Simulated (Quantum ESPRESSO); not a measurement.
# Infrared spectrum of PbF₂ from first principles

Fluorocronite (PbF₂), cubic, space group Fm3̄m (No. 225), with a = 5.811 Å. The modes were computed with LDA in Quantum ESPRESSO (a plane-wave cutoff of 1252 eV and 8 × 8 × 8 k-points), at the computed lattice constants. Each line is drawn with a width of 8 cm⁻¹, chosen for the plot; the lines are those of transverse modes, and the longitudinal ones of polar modes lie higher.

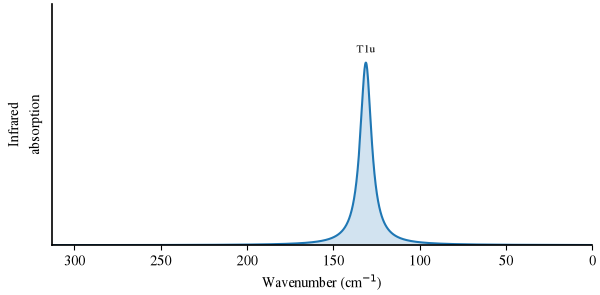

Of the 9 modes at the zone centre three are acoustic. The other 6 lie at two frequencies. Only the T1u mode at 131.2 cm⁻¹ shows in the infrared spectrum.

| frequency (cm⁻¹) | modes | symmetry | infrared (strongest = 100) |
| --- | --- | --- | --- |
| 131.2 | 3 | T1u | 100 |
| 261.8 | 3 | T2g | 0 |

Wall times in the study that this comes from, which may hold more runs than are used here (LDA, PbF2, 3 atoms, k-mesh 8×8×8, cutoff 92 Ry), on shared hosts:

| program | run | hardware | wall time |
| --- | --- | --- | --- |
| Quantum ESPRESSO's pw.x | SCF | 4 MPI ranks of Arm Neoverse V2 | 12 s |
| Quantum ESPRESSO's ph.x | phonons by linear response | 4 MPI ranks of Arm Neoverse V2 | 4.7 min |
| Quantum ESPRESSO's dynmat.x | zone-centre modes, IR and Raman | 1 thread of Arm Neoverse V2 | 0.45 s |

Each time is that of one step. Some steps read the files of earlier runs, which need not all be listed here.

[This study's Quantum ESPRESSO runs used version 7.5.]
